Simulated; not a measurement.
# KFeF₃: how its magnetic order melts

KFeF₃ in the cubic space group Pm3̄m, a = 4.120 Å. Exchange couplings were calculated with the PBEsol+U functional (a plane-wave cutoff of 420 eV and 4 × 8 × 8 k-points for the magnetic cell of 10 atoms), with U = 4.5 eV on Fe d, in the antiferromagnetic state. A classical Heisenberg model with these couplings (pairs out to 4.1 Å, 768 spins in a periodic cell) was then sampled by Monte Carlo. The order parameter is 1 when all spins follow the pattern of the state that the couplings come from.

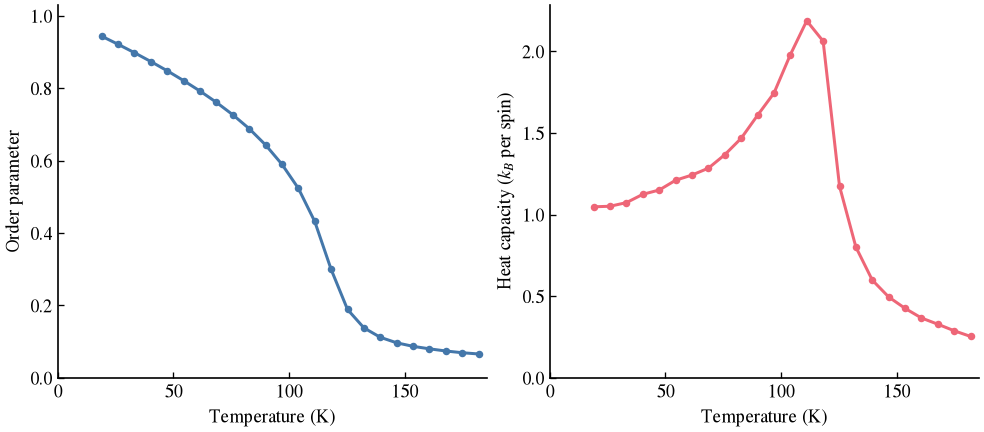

The heat capacity is highest at 111 K, and the order parameter falls through one half at 106 K. Mean-field theory with the same couplings gives 158 K, 42 % more: it leaves out fluctuations, and the small cell moves the peak down by a few per cent too. The heat capacity tends to about 1 k_B per spin at low temperature, as it must for classical spins; real, quantum spins freeze out and it goes to zero. In experiment too, the crystal is an antiferromagnet.

The run (SCF, exchange couplings and bands, from a saved state, PBEsol+U, spin-polarised, KFeF3, 10 atoms, k-mesh 4×8×8, cutoff 420 eV) took 36 min on 8 threads of Arm Neoverse V1, shared host. The earlier runs whose files it reads are not counted.
